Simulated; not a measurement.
**Charge state −1 of Sn_Si in SiC (P6_3mc)**

How does the lattice of SiC (P6_3mc) respond to Sn_Si at charge −1, and which states lie at the filling edge? The model is a cell of 108 host atoms with 1 Si taken out and 1 Sn put in.

Calculated with an electronic-structure code; plane-wave PAW DFT, r2SCAN; relaxation and single points of a defect supercell at fixed charge in a uniform background.

### 1. Starting point

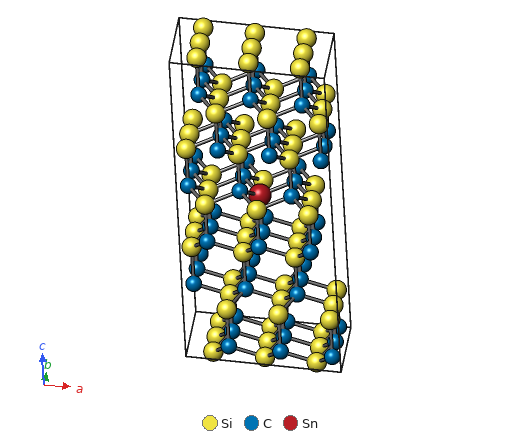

The starting structure, seen slightly off an axis (silicon yellow, carbon blue, tin red). Some periodic images of atoms are drawn too.

The cell holds 108 atoms: 53 Si, 54 C and 1 Sn. Cell: a = 9.236 Å, b = 9.236 Å, c = 15.108 Å, α = 90.0°, β = 90.0°, γ = 120.0°. It derives from SiC (space group P6_3mc). Nearest the centre at fractional (0.667, 0.667, 0.500): Sn101 at 0.00 Å, C71 at 1.89 Å, C107 at 1.89 Å, C59 at 1.89 Å, C104 at 1.89 Å, Si77 at 3.08 Å, Si53 at 3.08 Å, Si5 at 3.08 Å. The cell carries charge −1.

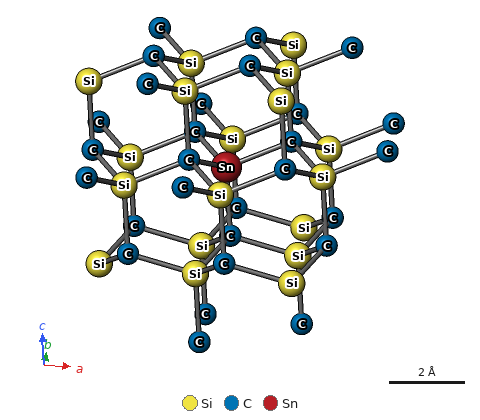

The atoms within 5 Å of the centre.

The host's dielectric constants go in as inputs: (7.09, 7.09, 7.35) for the electrons alone, (10.43, 10.43, 10.95) with the ions, computed on the host (DFPT, PBEsol, on the r2SCAN cell), and a cell off the functional's own equilibrium shifts the ionic part.

The cell's shortest repeat is 9.2 Å.

The run is spin-polarised, with the moment locked to 1 μB.

### 2. Geometry, r2SCAN

Each atom starts 0.05 Å or so off its site in a random direction: a symmetric start keeps its symmetry, and would miss off-centre moves and Jahn–Teller distortions. Forces are taken at one point at (¼, ¼, ¼). The cell holds 1 electron more than the neutral one, with a uniform background that keeps it neutral on the whole. The electron count is odd, so at least one spin is unpaired; this run locks the moment at 1 μB.

The input, qm1_M1.relax/input.yaml:

```yaml
crystal:
  lattice:
    - [9.23599493, 0.0, 0.0]
    - [-4.61799746, 7.99860624, 0.0]
    - [0.0, 0.0, 15.1078644]
  atoms:
    - { symbol: Si, position: [0.11111111, 0.22222222, 0.8329854] }
    - { symbol: Si, position: [0.22222222, 0.11111111, 0.3329854] }
[... 2 atom lines left out ...]
    - { symbol: Si, position: [0.0, 0.0, 0.49972248] }
[... 2 atom lines left out ...]
    - { symbol: C, position: [0.0, 0.0, 0.37436694] }
[... 2 atom lines left out ...]
    - { symbol: C, position: [0.22222222, 0.11111111, 0.54152848] }
[... 2 atom lines left out ...]
    - { symbol: Si, position: [0.22222222, 0.44444444, 0.3329854] }
    - { symbol: Si, position: [0.22222222, 0.44444444, 0.66650102] }
[... 7 atom lines left out ...]
    - { symbol: C, position: [0.22222222, 0.44444444, 0.54152848] }
[... 5 atom lines left out ...]
    - { symbol: Si, position: [0.0, 0.66666667, 0.49972248] }
[... 2 atom lines left out ...]
    - { symbol: C, position: [0.0, 0.66666667, 0.37436694] }
    - { symbol: C, position: [0.11111111, 0.88888889, 0.70799668] }
[... 1 atom line left out ...]
    - { symbol: C, position: [0.22222222, 0.77777778, 0.54152848] }
[... 5 atom lines left out ...]
    - { symbol: Si, position: [0.33333333, 0.0, 0.49972248] }
[... 3 atom lines left out ...]
    - { symbol: C, position: [0.44444444, 0.22222222, 0.70799668] }
[... 1 atom line left out ...]
    - { symbol: C, position: [0.55555556, 0.11111111, 0.54152848] }
[... 2 atom lines left out ...]
    - { symbol: Si, position: [0.55555556, 0.44444444, 0.3329854] }
    - { symbol: Si, position: [0.55555556, 0.44444444, 0.66650102] }
[... 1 atom line left out ...]
    - { symbol: Si, position: [0.33333333, 0.33333333, 0.49972248] }
[... 2 atom lines left out ...]
    - { symbol: C, position: [0.33333333, 0.33333333, 0.37436694] }
    - { symbol: C, position: [0.44444444, 0.55555556, 0.70799668] }
    - { symbol: C, position: [0.55555556, 0.44444444, 0.20799668] }
    - { symbol: C, position: [0.55555556, 0.44444444, 0.54152848] }
[... 2 atom lines left out ...]
    - { symbol: Si, position: [0.55555556, 0.77777778, 0.3329854] }
    - { symbol: Si, position: [0.55555556, 0.77777778, 0.66650102] }
[... 1 atom line left out ...]
    - { symbol: Si, position: [0.33333333, 0.66666667, 0.49972248] }
[... 2 atom lines left out ...]
    - { symbol: C, position: [0.33333333, 0.66666667, 0.37436694] }
    - { symbol: C, position: [0.44444444, 0.88888889, 0.70799668] }
    - { symbol: C, position: [0.55555556, 0.77777778, 0.20799668] }
    - { symbol: C, position: [0.55555556, 0.77777778, 0.54152848] }
[... 2 atom lines left out ...]
    - { symbol: Si, position: [0.88888889, 0.11111111, 0.3329854] }
    - { symbol: Si, position: [0.88888889, 0.11111111, 0.66650102] }
[... 1 atom line left out ...]
    - { symbol: Si, position: [0.66666667, 0.0, 0.49972248] }
[... 2 atom lines left out ...]
    - { symbol: C, position: [0.66666667, 0.0, 0.37436694] }
[... 2 atom lines left out ...]
    - { symbol: C, position: [0.88888889, 0.11111111, 0.54152848] }
[... 2 atom lines left out ...]
    - { symbol: Si, position: [0.88888889, 0.44444444, 0.3329854] }
    - { symbol: Si, position: [0.88888889, 0.44444444, 0.66650102] }
[... 1 atom line left out ...]
    - { symbol: Si, position: [0.66666667, 0.33333333, 0.49972248] }
[... 2 atom lines left out ...]
    - { symbol: C, position: [0.66666667, 0.33333333, 0.37436694] }
    - { symbol: C, position: [0.77777778, 0.55555556, 0.70799668] }
[... 1 atom line left out ...]
    - { symbol: C, position: [0.88888889, 0.44444444, 0.54152848] }
[... 2 atom lines left out ...]
    - { symbol: Si, position: [0.88888889, 0.77777778, 0.3329854] }
    - { symbol: Si, position: [0.88888889, 0.77777778, 0.66650102] }
[... 1 atom line left out ...]
    - { symbol: Sn, position: [0.66666667, 0.66666667, 0.49972248] }
[... 2 atom lines left out ...]
    - { symbol: C, position: [0.66666667, 0.66666667, 0.37436694] }
    - { symbol: C, position: [0.77777778, 0.88888889, 0.70799668] }
    - { symbol: C, position: [0.88888889, 0.77777778, 0.20799668] }
    - { symbol: C, position: [0.88888889, 0.77777778, 0.54152848] }
    - { symbol: C, position: [0.77777778, 0.88888889, 0.04152848] }
  host:
    repeats: [3, 3, 1]
    atoms:
      - { symbol: Si, position: [0.33333333, 0.66666667, 0.8329854] }
      - { symbol: Si, position: [0.66666667, 0.33333333, 0.3329854] }
      # ... 10 more atoms of the perfect host
total_charge: -1
basis:
  ecutwfc: 500
  xc_grid: 2
hamiltonian:
  xc: r2scan
  pseudopotentials: { kind: paw, paw: { folder: soft_1 } }
kpoints:
  mp_grid: { grid: [1, 1, 1], shift: [0.25, 0.25, 0.25] }
magnetization:
  spin_polarized: true
  initial_magnetization: 1
  spin_locking: { lock_magnetization: hard }
scf:
  occupations: { method: fixed }
  max_iter: 80
output:
  forces: true
  charged_corrections:
    epsilon: [7.09, 7.09, 7.35]
    static_epsilon: [10.43, 10.43, 10.95]
    defect_position: [0.666667, 0.666667, 0.499722]
relax:
  f_tol: 0.02
  max_steps: 80
  random_displacement: { amplitude: 0.05, seed: 6512 }
checkpoint:
  write: "../qm1_M1.relax.run"
  compress: false
  write_wavefunctions: true
  write_every: 100000
```

Started as:

```console
dft run input.yaml --threads 4 --pin off --max-ram 15073MiB --backend cpu --events-out ev --progress --plain --runs-dir out
```

Numbers of over 12 decimals in the logs are rounded to 6 here.

Log:

```text
[... repeated set-up lines and file paths are left out, and long positions are rounded to six places ...]
Warning: This run holds its total moment fixed (magnetization.spin_locking.lock_magnetization: hard) and mixes its density by anderson or broyden (scf.mixing.algorithm, typed or taken by auto). [...]
Engine: dft, aarch64-unknown-linux-gnu
Pseudopotentials: kind: paw
Pseudopotential: Si, paw, valence charge 4, recommended cutoff 500 eV (meta_gga), soft_1/Si.paw
Pseudopotential: C, paw, valence charge 4, recommended cutoff 500 eV (meta_gga), soft_1/C.paw
Pseudopotential: Sn, paw, valence charge 14, recommended cutoff 500 eV (meta_gga), soft_1/Sn.paw
Functional definition: r2SCAN
  parameter k0 = 0.174
  parameter k1 = 0.065
  parameter a1 = 4.9479
  exchange = r2scan_x(k0 = k0, k1 = k1, a1 = a1)
  correlation = r2scan_c
Crystal: 108 atoms, lattice volume = 1116.095 Å³
Basis set: ecut = 500 eV, 28399 PW (Γ), exchange–correlation on 144×144×240 points (8 copies of the dense FFT grid, shifted against one another)
Bands: 330, of which v1, the nominal top of the filled ones, is band 222 counted from 1 (221 counted from 0)
Symmetry: 1 space group operations
k-points: 1
Non-local potential: Si, projectors of the file, l = 0: 2, l = 1: 2, l = 2: 1
Non-local potential: C, projectors of the file, l = 0: 2, l = 1: 2, l = 2: 1
Non-local potential: Sn, projectors of the file, l = 0: 2, l = 1: 2, l = 2: 2, l = 3: 1
PAW form: soft (Blöchl's): semilocal exchange-correlation on the pseudo side does not see the compensation charge
PAW frozen core: Si, regenerated for the run's functional (the file was generated under x = pbe(κ = 0.804, μ = 0.219515), c = pbe(β = 0.066725))
PAW frozen core: C, regenerated for the run's functional (the file was generated under x = pbe(κ = 0.804, μ = 0.219515), c = pbe(β = 0.066725))
PAW frozen core: Sn, regenerated for the run's functional (the file was generated under x = pbe(κ = 0.804, μ = 0.219515), c = pbe(β = 0.066725))
PAW one-centre angular grid: Si, 302 points (default); XC on 160 Gauss nodes
PAW one-centre angular grid: C, 302 points (default); XC on 219 of its mesh's 2255 points in the sphere
PAW one-centre angular grid: Sn, 590 points (default); XC on 160 Gauss nodes
Initial density: superposition of atomic densities (chi_scale 0.1, normalization cell)
Starting moments: Σ|m| = 1 μB on 108 of 108 sites
Initial wavefunctions: pseudopotential atomic-orbital guess
Functional: x = r2scan, c = r2scan; τ floored in thin density (d = 2e-4 eV/Å³)
SCF iter   1: F=—  HF=-53586.476696 eV  |F-HF|=—  |Δ(HF+E_count)|=         —  Δρ=7.21e-2 (↑7.16e-2 ↓7.21e-2)  dr2=2.85e2  dr2_τ=7.58e0  dr2_m=3.94e-3  M=1.000 μB ∫|m|=1.001 μB  β_m=1.20  ethr=3.10e-3  ⟨swp⟩=5.0  Hψ=2250  notcnv=0  defer=208
preconditioner: auto → Resta (q_TF=auto, 2.339 Å⁻¹)  ε∞=3.8  [insulator: Δε(μ)=0.075 eV  Ē_g=14.052 eV  n_scr=244 (ndim 8)  ℏωp=23.4 eV  f_vac=0.000  ε∞_Penn≈3.8]
spin=Collinear: Resta preconditioning applied to the charge; magnetization (m = ρ↑ − ρ↓) channel mixes plain (no charge-response kernel on spin).
SCF iter   2: F=—  HF=-53530.181130 eV  |F-HF|=—  |Δ(HF+E_count)|=    5.63e1  Δρ=4.17e-2 (↑4.17e-2 ↓4.17e-2)  dr2=9.26e1  dr2_τ=3.88e-1  dr2_m=1.53e-4  M=1.000 μB ∫|m|=1.096 μB  β_m=1.20  ethr=3.10e-3  ⟨swp⟩=3.0  Hψ=1121  notcnv=0  defer=212  κ⁻¹=1.0e0(r=1)
SCF iter   3: F=—  HF=-53512.868870 eV  |F-HF|=—  |Δ(HF+E_count)|=    1.73e1  Δρ=1.57e-2 (↑1.57e-2 ↓1.57e-2)  dr2=7.61e0  dr2_τ=3.43e-2  dr2_m=7.48e-5  M=1.000 μB ∫|m|=1.176 μB  β_m=1.20  ethr=3.10e-3  ⟨swp⟩=3.0  Hψ=1009  notcnv=0  defer=212  κ⁻¹=6.2e-2(r=2)
SCF iter   4: F=—  HF=-53513.609706 eV  |F-HF|=—  |Δ(HF+E_count)|=   7.41e-1  Δρ=1.04e-2 (↑1.04e-2 ↓1.04e-2)  dr2=2.70e0  dr2_τ=1.48e-2  dr2_m=2.94e-5  M=1.000 μB ∫|m|=1.163 μB  β_m=1.20  ethr=1.72e-3  ⟨swp⟩=2.0  Hψ=931  notcnv=0  defer=213  κ⁻¹=3.3e-3(r=3)
SCF iter   5: F=—  HF=-53514.068693 eV  |F-HF|=—  |Δ(HF+E_count)|=   4.59e-1  Δρ=1.16e-3 (↑1.16e-3 ↓1.11e-3)  dr2=3.86e-2  dr2_τ=7.92e-4  dr2_m=1.09e-4  M=1.000 μB ∫|m|=1.139 μB  β_m=1.20  ethr=6.09e-4  ⟨swp⟩=3.0  Hψ=899  notcnv=0  defer=212  κ⁻¹=6.9e-5(r=4)
SCF iter   6: F=—  HF=-53514.071292 eV  |F-HF|=—  |Δ(HF+E_count)|=   2.60e-3  Δρ=6.85e-4 (↑6.59e-4 ↓6.85e-4)  dr2=1.42e-2  dr2_τ=9.14e-5  dr2_m=1.42e-5  M=1.000 μB ∫|m|=1.148 μB  β_m=1.20  ethr=8.72e-6  ⟨swp⟩=2.0  Hψ=781  notcnv=0  defer=213  κ⁻¹=2.6e-5(r=5)
SCF iter   7: F=—  HF=-53514.073475 eV  |F-HF|=—  |Δ(HF+E_count)|=   2.18e-3  Δρ=3.00e-4 (↑3.00e-4 ↓2.90e-4)  dr2=2.12e-3  dr2_τ=1.46e-5  dr2_m=1.26e-5  M=1.000 μB ∫|m|=1.151 μB  β_m=1.20  ethr=3.21e-6  ⟨swp⟩=3.0  Hψ=899  notcnv=0  defer=213  κ⁻¹=1.2e-5(r=6)
SCF iter   8: F=—  HF=-53514.073927 eV  |F-HF|=—  |Δ(HF+E_count)|=   4.51e-4  Δρ=1.46e-4 (↑1.40e-4 ↓1.46e-4)  dr2=7.86e-4  dr2_τ=3.60e-6  dr2_m=2.24e-6  M=1.000 μB ∫|m|=1.150 μB  β_m=1.20  ethr=4.77e-7  ⟨swp⟩=1.5  Hψ=823  notcnv=0  defer=211  κ⁻¹=1.5e-6(r=7)
SCF iter   9: F=—  HF=-53514.074154 eV  |F-HF|=—  |Δ(HF+E_count)|=   2.27e-4  Δρ=3.50e-5 (↑3.50e-5 ↓3.47e-5)  dr2=9.96e-5  dr2_τ=3.07e-7  dr2_m=2.49e-6  M=1.000 μB ∫|m|=1.148 μB  β_m=1.20  ethr=1.77e-7  ⟨swp⟩=2.0  Hψ=890  notcnv=0  defer=213  κ⁻¹=3.1e-7(r=8)
[...]
relax step   6: F+E_penalty+E_count = -53520.43009423 eV  Δ(F+E_penalty+E_count) = -6.944e-7 eV  max|allowed force component| = 1.612e-2 eV/Å  Δτ_max = 0.0000 Å  (4 SCF iters, accepted)
NSCF: frozen V_eff on 1 k-points
the band table was solved once a step of the walk had ended and its energy, with any forces and stress, was formed, with the checks that follow a solve (3538 applications of the Hamiltonian). They found nothing against the state; [...]
iter 1 solved again at ethr=1.51e-11 eV; its pass at ethr=3.10e-3 eV (dr2=6.69e-8 eV) is discarded
SCF iter   1: F=—  HF=-53520.430094 eV  |F-HF|=—  |Δ(HF+E_count)|=         —  Δρ=1.53e-6 (↑1.53e-6 ↓1.51e-6)  dr2=6.69e-8  dr2_τ=4.00e-10  dr2_m=2.68e-10  M=1.000 μB ∫|m|=1.143 μB  β_m=1.20  ethr=1.51e-11  ⟨swp⟩=1.0  Hψ=1834  notcnv=0
SCF iter   2: F=-53520.430094 eV  HF=-53520.430094 eV  |F-HF|=2.95e-8  |Δ(HF+E_count)|=   2.32e-8  Δρ=1.17e-6 (↑1.17e-6 ↓1.16e-6)  dr2=4.20e-8  dr2_τ=2.23e-10  dr2_m=2.44e-11  M=1.000 μB ∫|m|=1.143 μB  ethr=1.51e-11  ⟨swp⟩=2.0  Hψ=1111  notcnv=0
SCF 7 converged in 2 iterations: F = -53520.430094 eV  dr2 = 4.20e-8
NSCF: frozen V_eff on 1 k-points
the band table was solved once a step of the walk had ended and its energy, with any forces and stress, was formed, with the checks that follow a solve (2127 applications of the Hamiltonian). They found nothing against the state; [...]
SCF converged after 2 iterations
Stability not checked: this state was not tested for a lower state beside it, because the mixer in use, unlike msr1, does not test its closes by its own steps (another_mixer; see scf.mixing.algorithm and scf.lower_state_search)
Magnetization: 1.0000 μB (222.0000 up, 221.0000 down)
Absolute magnetization: 1.1475 μB (∫|ρ↑−ρ↓|, with the PAW one-centre terms)
Spin contamination: 0.0007 ħ² per cell (⟨S²⟩ above its minimum at these occupations)
Per-site moments (μB) at R_I (Å): [(0.00133223, 0.775925), (0.00205148, 0.776157), (0.00277477, 0.776564), [... 105 left out ...]
Free energy (F): -53520.430094 eV
Harris-Foulkes:  -53520.430094 eV  (|F-HF|=2.95e-8)
Internal energy: -53520.430094 eV  (E = F + TS)
E sigma→0 (E₀):  -53520.430094 eV
Fermi energy:    12.302942 (↑ 12.302942, ↓ 9.304216) eV
--- Per-component energies (eV) ---
  E_band       = 1326.621454
  E_kinetic    = 7370.428529
  E_local      = -6578.744919  (includes V_loc(G=0)·N_el)
  E_nonlocal   = 2510.135386
  E_hartree    = 2492.688360
  E_xc         = -5556.563704
  E_vxc        = -6418.935394  (∫ρ·V_xc dr)
  E_paw        = -37355.054850  (= ΣΔE_a)
  E_vpaw       = -842.047057  (= ΣTr[D̂ρ^β])
  E_aug_tail   = 0.000886  (compensation charges beyond the density's cutoff)
  E_vtau       = 300.407700  (kinetic-family band-sum trace: ∫τ·v_τ [+ j·A + Jᵃ·Aᵃ] dr)
  E_ewald      = -16398.666360
  E_core_change = -4.653423  (= ΣΔE_core)
  E_smearing   = -0.000000  (= −TS)
  E_closure    = 0.000000  (closes the sum)
  E_deformation_potential = -18.252410  (in the stress; not in F)
  Σ components = -53520.430094   (vs F -53520.430094, Δ=0.00e0)
--- Forces (eV/Å), atoms counted from 1 ---
  atom   1  Si     0.00572091    -0.00535119     0.00039227
  atom   2  Si    -0.01393048     0.00777404     0.00024758
  [... 2 atoms left out ...]
  atom   5  Si    -0.00581675    -0.00239276    -0.00358229
  [... 47 atoms left out ...]
  atom  53  Si    -0.00322015     0.00318660    -0.00502094
  [... 5 atoms left out ...]
  atom  59  C     -0.00095486     0.00569562     0.00203899
  [... 5 atoms left out ...]
  atom  65  Si     0.00672172    -0.00490096    -0.00007860
  [... 5 atoms left out ...]
  atom  71  C     -0.00667140     0.00468044     0.00448300
  [... 5 atoms left out ...]
  atom  77  Si     0.00833546    -0.00583571     0.00105806
  [... 11 atoms left out ...]
  atom  89  Si    -0.00467249     0.00716938     0.00246716
  [... 11 atoms left out ...]
  atom 101  Sn     0.01277475    -0.00206030    -0.00976647
  [... 2 atoms left out ...]
  atom 104  C      0.00508105    -0.00356638     0.00436336
  [... 2 atoms left out ...]
  atom 107  C     -0.00397627    -0.00178077     0.00125100
  [... 1 atom left out ...]
  max |Σ_I F_I| component: 5.14e-2 eV/Å
--- Charged-cell corrections in eV (Makov–Payne, q = -1.000 e, ε = [10.430, 10.430, 10.950]) ---
  F (periodic)     = -53520.430094  (uncorrected; the corrections below are reported, never added to it)
  E_corr1          = +0.166523  (monopole, q²α_M/2ε̄L, of the cell on which ε is isotropic)
  F Makov-Payne    = -53520.263572  (F + E_corr1; no measured alignment; for a localised charge, not one spread in a band: unchecked)
  no potential alignment in this run, which stands beside a crystal: run the host's input off dft write-host-input, and read the two finished runs by dft place-levels (neither reads a slab, a wire or a sheet, whose cell leaves a vacuum)
--- Band table (eV) ---
  k-point 0 ↑: bands = ["-11.7222", "-11.7152", "-11.7071", "-11.5405", [... 322 left out ...] "18.2805", "18.3117", "18.3457", "18.3637"]
  k-point 0 ↓: bands = ["-11.7211", "-11.7125", "-11.7060", "-11.5388", [... 322 left out ...] "18.2980", "18.3313", "18.3657", "18.3849"]
--- Relaxed structure (6 steps of the walk, 6 accepted, 0 SCFs on fresh bases) ---
  F+E_penalty+E_count = -53520.43009423 eV   max|allowed force component| = 1.612e-2 eV/Å
  atoms:
    - { symbol: Si, position: [0.111569, 0.221210, 0.832591] }
    - { symbol: Si, position: [0.220447, 0.111677, 0.332259] }
    [... 2 atoms left out ...]
    - { symbol: Si, position: [0.002521, 0.003025, 0.499750] }
    [... 47 atoms left out ...]
    - { symbol: Si, position: [0.329106, 0.329655, 0.499740] }
    [... 5 atoms left out ...]
    - { symbol: C, position: [0.542437, 0.421768, 0.545945] }
    [... 5 atoms left out ...]
    - { symbol: Si, position: [0.329741, 0.668235, 0.499820] }
    [... 5 atoms left out ...]
    - { symbol: C, position: [0.544194, 0.788383, 0.546046] }
    [... 5 atoms left out ...]
    - { symbol: Si, position: [0.664159, 0.002685, 0.499849] }
    [... 11 atoms left out ...]
    - { symbol: Si, position: [0.663620, 0.329203, 0.499896] }
    [... 11 atoms left out ...]
    - { symbol: Sn, position: [0.665698, 0.666363, 0.498922] }
    [... 2 atoms left out ...]
    - { symbol: C, position: [0.664551, 0.667461, 0.360746] }
    [... 2 atoms left out ...]
    - { symbol: C, position: [0.910327, 0.789627, 0.545963] }
    [... 1 atom left out ...]
```

Elapsed: 8 min, on 4 threads of Arm Neoverse V1, shared host; peak memory 5.4 GiB.

Relaxation path:

| step | energy less that of the first step (eV) | largest force component (eV/Å) |
| --- | --- | --- |
| 1 | 0.0000 | 8.9250 |
| 2 | -5.3568 | 1.7508 |
| 3 | -6.3445 | 0.1859 |
| 4 | -6.3468 | 0.2386 |
| 5 | -6.3559 | 0.0162 |
| 6 | -6.3559 | 0.0161 |

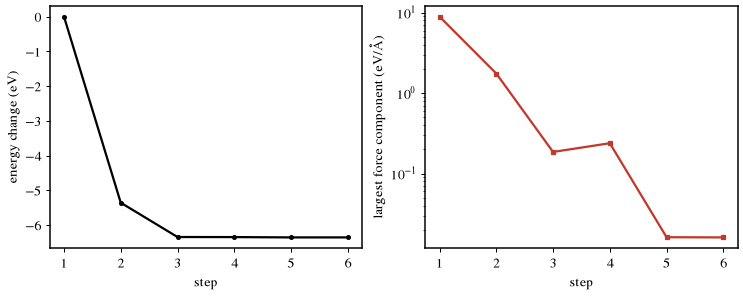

Energy and largest force along the relaxation.

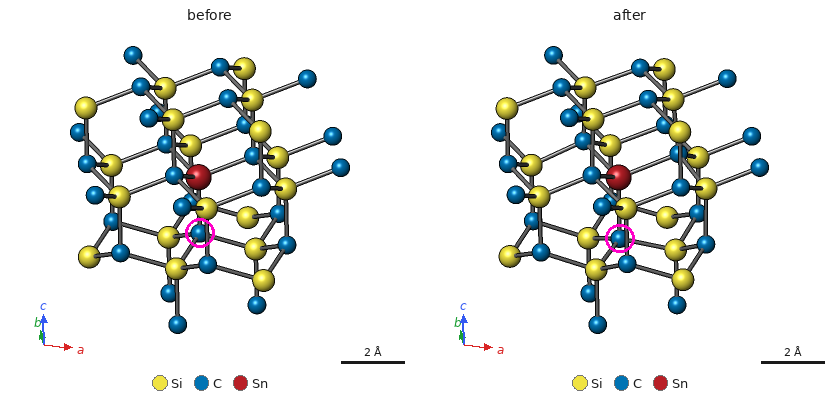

Before and after: the atoms that start within 5 Å of the centre. C104, which moves most, is ringed if it is among them.

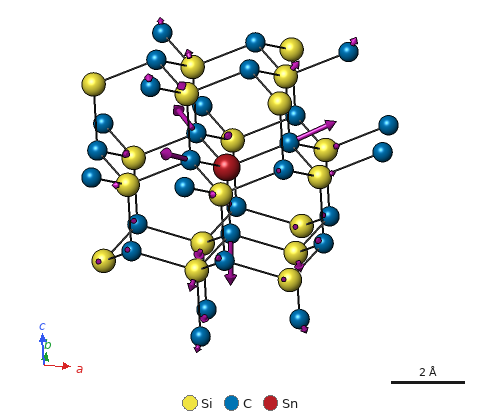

Displacements in the relaxation from the typed sites near the centre, exaggerated, the mean shift taken out; the longest in the cell stands for 0.20 Å.

The atoms that moved most (Å, from the sites as typed, ahead of the random displacement, the mean shift of all atoms taken out):

| atom | dx | dy | dz | length |
| --- | --- | --- | --- | --- |
| C104 | -0.018 | 0.009 | -0.202 | 0.203 |
| C59 | -0.012 | -0.179 | 0.071 | 0.193 |
| C107 | 0.148 | 0.097 | 0.071 | 0.191 |
| C71 | -0.149 | 0.087 | 0.072 | 0.187 |
| Si62 | -0.032 | 0.017 | -0.055 | 0.065 |
| Si50 | -0.016 | -0.013 | -0.053 | 0.057 |
| Si98 | 0.001 | 0.017 | -0.053 | 0.056 |
| Si99 | 0.032 | 0.015 | 0.038 | 0.052 |

The largest force component ends at 0.0161 eV/Å, within the tolerance of 0.02 eV/Å. The energy fell by 6.36 eV, counted from the randomly displaced start.

Neighbours of Sn101 at the end:

| atom | distance (Å) |
| --- | --- |
| C71 | 2.074 |
| C59 | 2.081 |
| C107 | 2.082 |
| C104 | 2.088 |
| Si89 | 3.104 |
| Si29 | 3.105 |
| Si53 | 3.109 |
| Si5 | 3.110 |
| Si65 | 3.112 |
| Si77 | 3.113 |
| Si98 | 3.127 |
| Si50 | 3.127 |
| Si63 | 3.133 |
| Si51 | 3.140 |
| Si62 | 3.140 |
| Si99 | 3.143 |

(Part 1 of 2 ends here.)

[Logs are printed without paths, hosts, clocks, repeated set-up lines and the standing remarks that a program may print on its own settings, such as how far it seeks lower states.]

[Hosts, paths, dates, database ids (printed as entryN), source tags and the programs' standing remarks are cut or masked in the printed files.]

[A defect's name tells the site on which it was built; relaxed atoms can leave that site.]

[For some hosts the program warned that the k-mesh of the response run may be too coarse for force constants and the static dielectric constant; such warnings are not shown here.]
